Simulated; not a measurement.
# The vacancy V_Si in ThSiO4 (I4_1/amd) at charge −1

Aim: the structure, spin and electronic states of V_Si in ThSiO4 (I4_1/amd) with charge −1. The model is a cell of 48 host atoms with 1 Si taken out.

Calculated with an electronic-structure code; plane-wave PAW DFT, PBEsol; relaxation and single points of a defect supercell at fixed charge in a uniform background.

**1. Set-up**

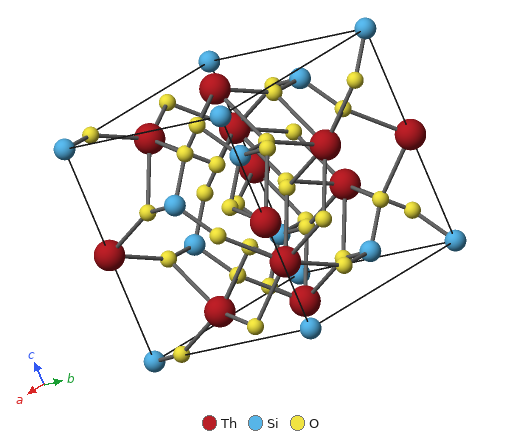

The starting structure, seen slightly off an axis (thorium red, silicon blue, oxygen yellow). Bonds to atoms that aren't drawn are left out. Some periodic images of atoms are drawn too.

The cell holds 47 atoms: 8 Th, 7 Si and 32 O. Its edges and angles: a = 9.515 Å, b = 9.515 Å, c = 10.083 Å, α = 58.0°, β = 58.0°, γ = 64.0°. It derives from ThSiO4 (space group I4_1/amd). Nearest the centre at fractional (0.500, 0.500, 0.500): O30 at 1.64 Å, O17 at 1.64 Å, O46 at 1.64 Å, O33 at 1.64 Å, Th4 at 3.15 Å, Th2 at 3.15 Å, O37 at 3.49 Å, O40 at 3.49 Å. The cell carries charge −1.

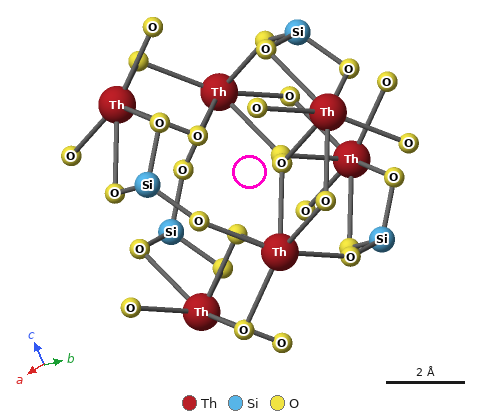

The atoms within 5 Å of the centre. A ring marks the centre wherever it is empty.

Known beforehand: the electronic dielectric constant, (3.70, 3.70, 3.93), and the static one, (13.47, 13.47, 11.97), from a response run on this crystal (DFPT, PBEsol) at that run's own cell.

The cell's shortest repeat is 9.5 Å.

The run is spin-polarised, with the moment locked to 3 μB.

**2. Relaxation, PBEsol**

Random displacements of about 0.05 Å break the site symmetry at the start, so that the relaxation can reach a distorted minimum if there is one. Forces are taken at the zone centre alone. The cell holds 1 electron more than the neutral one, with a uniform background that keeps it neutral on the whole. The moment is locked at 3 μB to get this spin state; other moments, where tried, are runs of their own.

The input, qm1_M3.relax/input.yaml:

```yaml
crystal:
  lattice:
    - [0.0, 7.12975487, 6.30160584]
    - [7.12975487, 0.0, 6.30160584]
    - [7.12975487, 7.12975487, 0.0]
  atoms:
    - { symbol: Th, position: [0.0, 0.0, 0.5] }
    - { symbol: Th, position: [0.25, 0.25, 0.75] }
    - { symbol: Th, position: [0.5, 0.5, 0.0] }
    - { symbol: Th, position: [0.75, 0.75, 0.25] }
    - { symbol: Th, position: [0.125, 0.625, 0.375] }
    - { symbol: Th, position: [0.375, 0.875, 0.625] }
    - { symbol: Th, position: [0.625, 0.125, 0.875] }
    - { symbol: Th, position: [0.875, 0.375, 0.125] }
    - { symbol: Si, position: [0.0, 0.0, 0.0] }
    - { symbol: Si, position: [0.25, 0.25, 0.25] }
    - { symbol: Si, position: [0.75, 0.75, 0.75] }
    - { symbol: Si, position: [0.125, 0.625, 0.875] }
    - { symbol: Si, position: [0.375, 0.875, 0.125] }
    - { symbol: Si, position: [0.625, 0.125, 0.375] }
    - { symbol: Si, position: [0.875, 0.375, 0.625] }
    - { symbol: O, position: [0.24484005, 0.42207044, 0.25515995] }
    - { symbol: O, position: [0.49484005, 0.67207044, 0.50515995] }
    - { symbol: O, position: [0.74484005, 0.92207044, 0.75515995] }
    - { symbol: O, position: [0.99484005, 0.17207044, 0.00515995] }
    - { symbol: O, position: [0.11984005, 0.79707044, 0.70292956] }
    - { symbol: O, position: [0.36984005, 0.04707044, 0.95292956] }
    - { symbol: O, position: [0.61984005, 0.29707044, 0.20292956] }
    - { symbol: O, position: [0.86984005, 0.54707044, 0.45292956] }
    - { symbol: O, position: [0.04707044, 0.36984005, 0.63015995] }
    - { symbol: O, position: [0.29707044, 0.61984005, 0.88015995] }
    - { symbol: O, position: [0.54707044, 0.86984005, 0.13015995] }
    - { symbol: O, position: [0.79707044, 0.11984005, 0.38015995] }
    - { symbol: O, position: [0.17207044, 0.99484005, 0.82792956] }
    - { symbol: O, position: [0.42207044, 0.24484005, 0.07792956] }
    - { symbol: O, position: [0.67207044, 0.49484005, 0.32792956] }
    - { symbol: O, position: [0.92207044, 0.74484005, 0.57792956] }
    - { symbol: O, position: [0.07792956, 0.25515995, 0.24484005] }
    - { symbol: O, position: [0.32792956, 0.50515995, 0.49484005] }
    - { symbol: O, position: [0.57792956, 0.75515995, 0.74484005] }
    - { symbol: O, position: [0.82792956, 0.00515995, 0.99484005] }
    - { symbol: O, position: [0.20292956, 0.88015995, 0.29707044] }
    - { symbol: O, position: [0.45292956, 0.13015995, 0.54707044] }
    - { symbol: O, position: [0.70292956, 0.38015995, 0.79707044] }
    - { symbol: O, position: [0.95292956, 0.63015995, 0.04707044] }
    - { symbol: O, position: [0.13015995, 0.45292956, 0.86984005] }
    - { symbol: O, position: [0.38015995, 0.70292956, 0.11984005] }
    - { symbol: O, position: [0.63015995, 0.95292956, 0.36984005] }
    - { symbol: O, position: [0.88015995, 0.20292956, 0.61984005] }
    - { symbol: O, position: [0.00515995, 0.82792956, 0.17207044] }
    - { symbol: O, position: [0.25515995, 0.07792956, 0.42207044] }
    - { symbol: O, position: [0.50515995, 0.32792956, 0.67207044] }
    - { symbol: O, position: [0.75515995, 0.57792956, 0.92207044] }
  host:
    repeats: [1, 1, 1]
    atoms:
      - { symbol: Th, position: [0.0, 0.0, 0.5] }
      - { symbol: Th, position: [0.25, 0.25, 0.75] }
      # ... 46 more atoms of the perfect host
total_charge: -1
basis:
  ecutwfc: 420
  xc_grid: 2
hamiltonian:
  xc: pbesol
kpoints:
  mp_grid: { grid: [1, 1, 1] }
magnetization:
  spin_polarized: true
  initial_magnetization: 3
  spin_locking: { lock_magnetization: hard }
scf:
  occupations: { method: fixed }
  max_iter: 80
output:
  forces: true
  charged_corrections:
    epsilon: [3.7, 3.7, 3.93]
    static_epsilon: [13.47, 13.47, 11.97]
    defect_position: [0.5, 0.5, 0.5]
relax:
  f_tol: 0.02
  max_steps: 80
  random_displacement: { amplitude: 0.05, seed: 457 }
checkpoint:
  write: "../qm1_M3.relax.run"
  compress: false
  write_wavefunctions: true
  write_every: 100000
```

Command:

```console
> dft run input.yaml --threads 4 --pin off --max-ram 7536MiB --backend cpu --events-out ev --progress --plain --runs-dir out
```

Numbers of over 12 decimals in the logs are rounded to 6 here.

The program printed:

```text
[... repeated set-up lines and file paths are left out, and long positions are rounded to six places ...]
Engine: dft, aarch64-unknown-linux-gnu
Pseudopotentials: kind: paw
Pseudopotential: Th, paw, valence charge 12, recommended cutoff 420 eV (normal), Th.paw
Pseudopotential: Si, paw, valence charge 4, recommended cutoff 420 eV (normal), Si.paw
Pseudopotential: O, paw, valence charge 6, recommended cutoff 420 eV (normal), O.paw
Functional definition: PBEsol
  exchange = pbesol_x
  correlation = pbesol_c
Crystal: 47 atoms, lattice volume = 640.664 Å³
Basis set: ecut = 420 eV, 12505 PW (Γ), exchange–correlation on 128×128×144 points (8 copies of the dense FFT grid, shifted against one another)
Bands: 207, of which v1, the nominal top of the filled ones, is band 159 counted from 1 (158 counted from 0)
Symmetry: 1 space group operations
k-points: 1
Non-local potential: Th, projectors of the file, l = 0: 3, l = 1: 2, l = 2: 2, l = 3: 3
Non-local potential: Si, projectors of the file, l = 0: 2, l = 1: 2, l = 2: 2
Non-local potential: O, projectors of the file, l = 0: 2, l = 1: 2, l = 2: 1
PAW form: soft (Blöchl's): semilocal exchange-correlation on the pseudo side does not see the compensation charge
PAW frozen core: Th, regenerated for the run's functional, and the local potential with it (the file was generated under x = pbe(κ = 0.804, μ = 0.219515), c = pbe(β = 0.066725))
PAW frozen core: Si, regenerated for the run's functional, and the local potential with it (the file was generated under x = pbe(κ = 0.804, μ = 0.219515), c = pbe(β = 0.066725))
PAW frozen core: O, regenerated for the run's functional, and the local potential with it (the file was generated under x = pbe(κ = 0.804, μ = 0.219515), c = pbe(β = 0.066725))
PAW one-centre angular grid: Th, 590 points (default); XC on 64 Gauss nodes
PAW one-centre angular grid: Si, 110 points (default); XC on 64 Gauss nodes
PAW one-centre angular grid: O, 110 points (default); XC on 64 Gauss nodes
Initial density: superposition of atomic densities (chi_scale 0.1, normalization cell, long waves kept (reshape's long-wave potential 0.08 eV rms))
Starting moments: Σ|m| = 3 μB on 47 of 47 sites
Initial wavefunctions: pseudopotential atomic-orbital guess
Functional: x = pbesol(κ = 0.804, μ = 0.123457), c = pbesol(β = 0.046)
SCF iter   1: F=—  HF=-126816.407067 eV  |F-HF|=—  |Δ(HF+E_count)|=         —  Δρ=4.85e-2 (↑3.15e-2 ↓4.85e-2)  dr2=5.99e1  dr2_m=1.66e0  M=3.000 μB ∫|m|=3.134 μB  β_m=0.30  ethr=3.10e-3  ⟨swp⟩=4.0  Hψ=1350  notcnv=0  defer=71
preconditioner: auto → Resta (q_TF=auto, 2.426 Å⁻¹)  ε∞=5.7  [insulator: Δε(μ)=0.077 eV  Ē_g=11.739 eV  n_scr=160 (ndim 8)  ℏωp=25.5 eV  f_vac=0.000  ε∞_Penn≈5.7]
spin=Collinear: Resta preconditioning applied to the charge; magnetization (m = ρ↑ − ρ↓) channel mixes plain (no charge-response kernel on spin).
SCF iter   2: F=—  HF=-126809.177369 eV  |F-HF|=—  |Δ(HF+E_count)|=    7.23e0  Δρ=3.93e-2 (↑2.51e-2 ↓3.93e-2)  dr2=3.22e1  dr2_m=1.65e0  M=3.000 μB ∫|m|=3.152 μB  β_m=0.38  ethr=3.10e-3  ⟨swp⟩=3.0  Hψ=713  notcnv=0  defer=84
SCF iter   3: F=—  HF=-126807.423793 eV  |F-HF|=—  |Δ(HF+E_count)|=    1.75e0  Δρ=4.56e-2 (↑1.90e-2 ↓4.56e-2)  dr2=3.40e1  dr2_m=2.22e0  M=3.000 μB ∫|m|=3.232 μB  β_m=0.36  ethr=3.10e-3  ⟨swp⟩=3.5  Hψ=711  notcnv=0  defer=86
SCF iter   4: F=—  HF=-126804.931122 eV  |F-HF|=—  |Δ(HF+E_count)|=    2.49e0  Δρ=3.54e-2 (↑9.57e-3 ↓3.54e-2)  dr2=1.63e1  dr2_m=1.46e0  M=3.000 μB ∫|m|=3.243 μB  β_m=0.33  ethr=3.10e-3  ⟨swp⟩=5.0  Hψ=610  notcnv=0  defer=88
SCF iter   5: F=—  HF=-126803.888466 eV  |F-HF|=—  |Δ(HF+E_count)|=    1.04e0  Δρ=1.53e-2 (↑7.33e-3 ↓1.53e-2)  dr2=1.93e0  dr2_m=3.04e-1  M=3.000 μB ∫|m|=3.190 μB  β_m=0.34  ethr=3.10e-3  ⟨swp⟩=2.5  Hψ=477  notcnv=0  defer=84
SCF iter   6: F=—  HF=-126803.810710 eV  |F-HF|=—  |Δ(HF+E_count)|=   7.78e-2  Δρ=9.98e-3 (↑4.30e-3 ↓9.98e-3)  dr2=6.06e-1  dr2_m=1.36e-1  M=3.000 μB ∫|m|=3.219 μB  β_m=0.45  ethr=6.08e-4  ⟨swp⟩=3.5  Hψ=411  notcnv=0  defer=92
SCF iter   7: F=—  HF=-126803.871105 eV  |F-HF|=—  |Δ(HF+E_count)|=   6.04e-2  Δρ=8.28e-3 (↑2.34e-3 ↓8.28e-3)  dr2=7.41e-1  dr2_m=9.15e-2  M=3.000 μB ∫|m|=3.225 μB  β_m=0.46  ethr=1.91e-4  ⟨swp⟩=3.0  Hψ=629  notcnv=0  defer=93
SCF iter   8: F=—  HF=-126803.879181 eV  |F-HF|=—  |Δ(HF+E_count)|=   8.08e-3  Δρ=2.19e-3 (↑9.78e-4 ↓2.19e-3)  dr2=5.77e-2  dr2_m=6.96e-3  M=3.000 μB ∫|m|=3.240 μB  β_m=0.52  ethr=1.91e-4  ⟨swp⟩=2.5  Hψ=471  notcnv=0  defer=92
SCF iter   9: F=—  HF=-126803.888512 eV  |F-HF|=—  |Δ(HF+E_count)|=   9.33e-3  Δρ=7.30e-4 (↑4.80e-4 ↓7.30e-4)  dr2=7.52e-3  dr2_m=7.22e-4  M=3.000 μB ∫|m|=3.242 μB  β_m=0.76  ethr=1.82e-5  ⟨swp⟩=3.5  Hψ=526  notcnv=0  defer=93
SCF iter  10: F=—  HF=-126803.893141 eV  |F-HF|=—  |Δ(HF+E_count)|=   4.63e-3  Δρ=2.46e-4 (↑1.97e-4 ↓2.46e-4)  dr2=1.02e-3  dr2_m=2.27e-5  M=3.000 μB ∫|m|=3.241 μB  β_m=0.70  ethr=2.37e-6  ⟨swp⟩=2.0  Hψ=581  notcnv=0  defer=93
SCF iter  11: F=—  HF=-126803.893317 eV  |F-HF|=—  |Δ(HF+E_count)|=   1.76e-4  Δρ=1.14e-4 (↑7.39e-5 ↓1.14e-4)  dr2=1.65e-4  dr2_m=1.58e-5  M=3.000 μB ∫|m|=3.241 μB  β_m=0.72  ethr=3.23e-7  ⟨swp⟩=2.0  Hψ=625  notcnv=0  defer=93
SCF iter  12: F=—  HF=-126803.893376 eV  |F-HF|=—  |Δ(HF+E_count)|=   5.93e-5  Δρ=1.48e-4 (↑4.52e-5 ↓1.48e-4)  dr2=2.96e-4  dr2_m=2.03e-5  M=3.000 μB ∫|m|=3.241 μB  β_m=0.60  ethr=5.19e-8  ⟨swp⟩=2.0  Hψ=591  notcnv=0  defer=93
SCF iter  13: F=—  HF=-126803.893367 eV  |F-HF|=—  |Δ(HF+E_count)|=   9.56e-6  Δρ=7.31e-5 (↑2.17e-5 ↓7.31e-5)  dr2=6.46e-5  dr2_m=6.61e-6  M=3.000 μB ∫|m|=3.241 μB  β_m=0.57  ethr=5.19e-8  ⟨swp⟩=2.0  Hψ=571  notcnv=0  defer=93
SCF iter  14: F=-126803.893365 eV  HF=-126803.893369 eV  |F-HF|=3.40e-6  |Δ(HF+E_count)|=   2.04e-6  Δρ=2.01e-5 (↑1.22e-5 ↓2.01e-5)  dr2=5.96e-6  dr2_m=5.39e-7  M=3.000 μB ∫|m|=3.241 μB  ethr=3.15e-9  ⟨swp⟩=2.0  Hψ=1139  notcnv=0
SCF 1 converged in 14 iterations: F = -126803.893365 eV  dr2 = 5.96e-6
  greatest PAW one-centre occupation: 0.980 electrons in one spin orbital (limit 2), on the Th atom at site 6 (counted from 0), in its partial waves of l = 0
relax step   1: F+E_penalty+E_count = -126803.89336541 eV  Δ(F+E_penalty+E_count) = +0.000e0 eV  max|allowed force component| = 3.540e0 eV/Å  Δτ_max = 0.0000 Å  (14 SCF iters, dr2 threshold 1.00e-5 eV, accepted)
[... the SCF cycles and remarks between the steps are left out from here to the last step ...]
relax step   2: F+E_penalty+E_count = -126804.68033755 eV  Δ(F+E_penalty+E_count) = -7.870e-1 eV  max|allowed force component| = 2.414e0 eV/Å  Δτ_max = 0.1968 Å  (15 SCF iters, dr2 threshold 1.00e-4 eV, accepted)
[...]
SCF iter   1: F=—  HF=-126805.786220 eV  |F-HF|=—  |Δ(HF+E_count)|=         —  Δρ=4.96e-4 (↑2.34e-4 ↓4.96e-4)  dr2=2.32e-3  dr2_m=3.36e-4  M=3.000 μB ∫|m|=3.220 μB  β_m=0.30  ethr=6.78e-6  ⟨swp⟩=4.5  Hψ=951  notcnv=0  defer=93
SCF iter   2: F=—  HF=-126805.786108 eV  |F-HF|=—  |Δ(HF+E_count)|=   1.11e-4  Δρ=4.83e-4 (↑1.83e-4 ↓4.83e-4)  dr2=2.56e-3  dr2_m=2.86e-4  M=3.000 μB ∫|m|=3.220 μB  β_m=0.29  ethr=7.32e-7  ⟨swp⟩=2.0  Hψ=583  notcnv=0  defer=90
SCF iter   3: F=—  HF=-126805.786042 eV  |F-HF|=—  |Δ(HF+E_count)|=   6.69e-5  Δρ=4.59e-4 (↑1.40e-4 ↓4.59e-4)  dr2=2.17e-3  dr2_m=2.90e-4  M=3.000 μB ∫|m|=3.220 μB  β_m=0.14  ethr=7.32e-7  ⟨swp⟩=2.0  Hψ=404  notcnv=0  defer=84
SCF iter   4: F=—  HF=-126805.785933 eV  |F-HF|=—  |Δ(HF+E_count)|=   1.08e-4  Δρ=1.36e-4 (↑9.60e-5 ↓1.36e-4)  dr2=1.64e-4  dr2_m=3.21e-5  M=3.000 μB ∫|m|=3.220 μB  β_m=0.25  ethr=6.85e-7  ⟨swp⟩=1.0  Hψ=331  notcnv=0  defer=83
SCF iter   5: F=—  HF=-126805.785882 eV  |F-HF|=—  |Δ(HF+E_count)|=   5.16e-5  Δρ=4.89e-5 (↑2.58e-5 ↓4.89e-5)  dr2=2.70e-5  dr2_m=3.25e-6  M=3.000 μB ∫|m|=3.220 μB  β_m=0.24  ethr=5.18e-8  ⟨swp⟩=2.0  Hψ=606  notcnv=0  defer=83
SCF iter   6: F=—  HF=-126805.786934 eV  |F-HF|=—  |Δ(HF+E_count)|=   1.05e-3  Δρ=2.65e-5 (↑1.87e-5 ↓2.65e-5)  dr2=6.35e-6  dr2_m=1.14e-6  M=3.000 μB ∫|m|=3.220 μB  β_m=0.48  ethr=8.51e-9  ⟨swp⟩=2.0  Hψ=383  notcnv=0  defer=83
SCF iter   7: F=—  HF=-126805.786933 eV  |F-HF|=—  |Δ(HF+E_count)|=   3.89e-7  Δρ=9.63e-6 (↑5.74e-6 ↓9.63e-6)  dr2=8.55e-7  dr2_m=1.63e-7  M=3.000 μB ∫|m|=3.220 μB  β_m=0.52  ethr=2.00e-9  ⟨swp⟩=2.0  Hψ=580  notcnv=0  defer=83
SCF iter   8: F=—  HF=-126805.786934 eV  |F-HF|=—  |Δ(HF+E_count)|=   5.15e-8  Δρ=3.57e-6 (↑2.07e-6 ↓3.57e-6)  dr2=1.60e-7  dr2_m=1.65e-8  M=3.000 μB ∫|m|=3.220 μB  β_m=0.63  ethr=2.70e-10  ⟨swp⟩=2.0  Hψ=556  notcnv=0  defer=83
SCF iter   9: F=—  HF=-126805.786934 eV  |F-HF|=—  |Δ(HF+E_count)|=   5.14e-8  Δρ=6.39e-6 (↑1.42e-6 ↓6.39e-6)  dr2=5.15e-7  dr2_m=4.44e-8  M=3.000 μB ∫|m|=3.220 μB  β_m=0.48  ethr=3.15e-11  ⟨swp⟩=4.0  Hψ=1101  notcnv=0  recentre
iter 10 did not close the SCF: its close was put off for a magnetic moment that had not settled (scf_convergence_deferred on its scf_iter line)
SCF iter  10: F=-126805.786934 eV  HF=-126805.786934 eV  |F-HF|=4.20e-8  |Δ(HF+E_count)|=   2.52e-8  Δρ=2.22e-6 (↑8.47e-7 ↓2.22e-6)  dr2=6.86e-8  dr2_m=5.14e-9  M=3.000 μB ∫|m|=3.220 μB  β_m=0.45  ethr=3.15e-11  ⟨swp⟩=2.0  Hψ=1267  notcnv=0
SCF iter  11: F=-126805.786934 eV  HF=-126805.786934 eV  |F-HF|=6.98e-10  |Δ(HF+E_count)|=   4.50e-9  Δρ=5.14e-7 (↑2.72e-7 ↓5.14e-7)  dr2=2.76e-9  dr2_m=4.32e-10  M=3.000 μB ∫|m|=3.220 μB  ethr=2.16e-11  ⟨swp⟩=2.0  Hψ=946  notcnv=0
SCF 6 converged in 11 iterations: F = -126805.786934 eV  dr2 = 2.76e-9
relax step   6: F+E_penalty+E_count = -126805.78693357 eV  Δ(F+E_penalty+E_count) = -8.304e-4 eV  max|allowed force component| = 1.346e-2 eV/Å  Δτ_max = 0.0055 Å  (11 SCF iters, accepted)
NSCF: frozen V_eff on 1 k-points
the band table was solved once a step of the walk had ended and its energy, with any forces and stress, was formed, with the checks that follow a solve (2090 applications of the Hamiltonian). They found nothing against the state; [...]
SCF converged after 11 iterations
Stability checked in part: among states of this total moment the steps that led to this state did not find it unstable. No probe was made; neither looks for a lower state of another moment (fixed_total_moment; see scf.lower_state_search)
Magnetization: 3.0000 μB (160.0000 up, 157.0000 down)
Absolute magnetization: 3.2263 μB (∫|ρ↑−ρ↓|, with the PAW one-centre terms)
Spin contamination: 0.0138 ħ² per cell (⟨S²⟩ above its minimum at these occupations)
Per-site moments (μB) at R_I (Å): [(-0.000175192, 0.970357), (0.00689074, 0.944045), (-0.000177214, 0.970292), [... 44 left out ...]
Free energy (F): -126805.786934 eV
Harris-Foulkes:  -126805.786934 eV  (|F-HF|=6.98e-10)
Internal energy: -126805.786934 eV  (E = F + TS)
E sigma→0 (E₀):  -126805.786934 eV
Fermi energy:    7.400882 (↑ 7.198694, ↓ 7.400882) eV
--- Per-component energies (eV) ---
  E_band       = -494.930287
  E_kinetic    = 7794.347161
  E_local      = -15735.659159  (includes V_loc(G=0)·N_el)
  E_nonlocal   = 2991.170445
  E_hartree    = 5395.760197
  E_xc         = -5840.423998
  E_vxc        = -4789.582996  (∫ρ·V_xc dr)
  E_paw        = -103363.247920  (= ΣΔE_a)
  E_vpaw       = -1546.805282  (= ΣTr[D̂ρ^β])
  E_aug_tail   = 0.078638  (compensation charges beyond the density's cutoff)
  E_ewald      = -18050.261064
  E_core_change = 2.448767  (= ΣΔE_core)
  E_smearing   = -0.000000  (= −TS)
  E_closure    = 0.000000  (closes the sum)
  E_deformation_potential = -17.165837  (in the stress; not in F)
  Σ components = -126805.786934   (vs F -126805.786934, Δ=0.00e0)
--- Forces (eV/Å), atoms counted from 1 ---
  atom   1  Th    -0.00068764    -0.00260716    -0.00086104
  atom   2  Th     0.00240565    -0.00120852     0.01072927
  [... 1 atom left out ...]
  atom   4  Th    -0.00406318     0.00021316    -0.00459660
  [... 12 atoms left out ...]
  atom  17  O      0.00870456    -0.00005284     0.00035070
  [... 5 atoms left out ...]
  atom  23  O      0.00185970     0.00366619    -0.00268823
  [... 2 atoms left out ...]
  atom  26  O      0.00204214    -0.00426430    -0.00145161
  [... 3 atoms left out ...]
  atom  30  O      0.00006194     0.00109178    -0.00505645
  [... 2 atoms left out ...]
  atom  33  O      0.00163859    -0.00820526     0.00214564
  [... 3 atoms left out ...]
  atom  37  O     -0.00858913    -0.00036621     0.00010123
  [... 2 atoms left out ...]
  atom  40  O      0.00203200     0.00055604     0.00437928
  [... 5 atoms left out ...]
  atom  46  O      0.00019182     0.00983159     0.00123983
  [... 1 atom left out ...]
  max |Σ_I F_I| component: 3.17e-5 eV/Å
--- Charged-cell corrections in eV (Makov–Payne, q = -1.000 e, ε = [13.470, 13.470, 11.970]) ---
  F (periodic)     = -126805.786934  (uncorrected; the corrections below are reported, never added to it)
  E_corr1          = +0.186262  (monopole, q²α_M/2ε̄L, of the cell on which ε is isotropic)
  F Makov-Payne    = -126805.600672  (F + E_corr1; no measured alignment; for a localised charge, not one spread in a band: unchecked)
  no potential alignment in this run, which stands beside a crystal: run the host's input off dft write-host-input, and read the two finished runs by dft place-levels (neither reads a slab, a wire or a sheet, whose cell leaves a vacuum)
--- Band table (eV) ---
  k-point 0 ↑: bands = ["-29.2784", "-29.2740", "-29.0849", "-29.0841", [... 199 left out ...] "13.5135", "13.5136", "13.5230", "13.5342"]
  k-point 0 ↓: bands = ["-29.2781", "-29.2742", "-29.0585", "-29.0574", [... 199 left out ...] "13.5222", "13.5230", "13.5439", "13.5597"]
--- Relaxed structure (6 steps of the walk, 6 accepted, 0 SCFs on fresh bases) ---
  F+E_penalty+E_count = -126805.78693357 eV   max|allowed force component| = 1.346e-2 eV/Å
  atoms:
    - { symbol: Th, position: [-1.772594508605741e-5, 0.000236, 0.500282] }
    - { symbol: Th, position: [0.254964, 0.255177, 0.745324] }
    [... 1 atom left out ...]
    - { symbol: Th, position: [0.744870, 0.745129, 0.255399] }
    [... 12 atoms left out ...]
    - { symbol: O, position: [0.503733, 0.690743, 0.496539] }
    [... 5 atoms left out ...]
    - { symbol: O, position: [0.871802, 0.546998, 0.453425] }
    [... 2 atoms left out ...]
    - { symbol: O, position: [0.546847, 0.871955, 0.128468] }
    [... 3 atoms left out ...]
    - { symbol: O, position: [0.690577, 0.504004, 0.309582] }
    [... 2 atoms left out ...]
    - { symbol: O, position: [0.309519, 0.496160, 0.504208] }
    [... 3 atoms left out ...]
    - { symbol: O, position: [0.453180, 0.128409, 0.547128] }
    [... 2 atoms left out ...]
    - { symbol: O, position: [0.128137, 0.453434, 0.872091] }
    [... 5 atoms left out ...]
    - { symbol: O, position: [0.495997, 0.309712, 0.690822] }
    [... 1 atom left out ...]
```

The job ended after 43 s (4 threads of Arm Neoverse V2, shared host; peak memory 1 GiB; 2.8 min of CPU time).

(Continued in part 2 of 2.)

[Logs are printed without paths, hosts, clocks, repeated set-up lines and the standing remarks that a program may print on its own settings, such as how far it seeks lower states.]

[Hosts, paths, dates, database ids (printed as entryN), source tags and the programs' standing remarks are cut or masked in the printed files.]

[A defect's name tells the site on which it was built; relaxed atoms can leave that site.]

[For some hosts the program warned that the k-mesh of the response run may be too coarse for force constants and the static dielectric constant; such warnings are not shown here.]
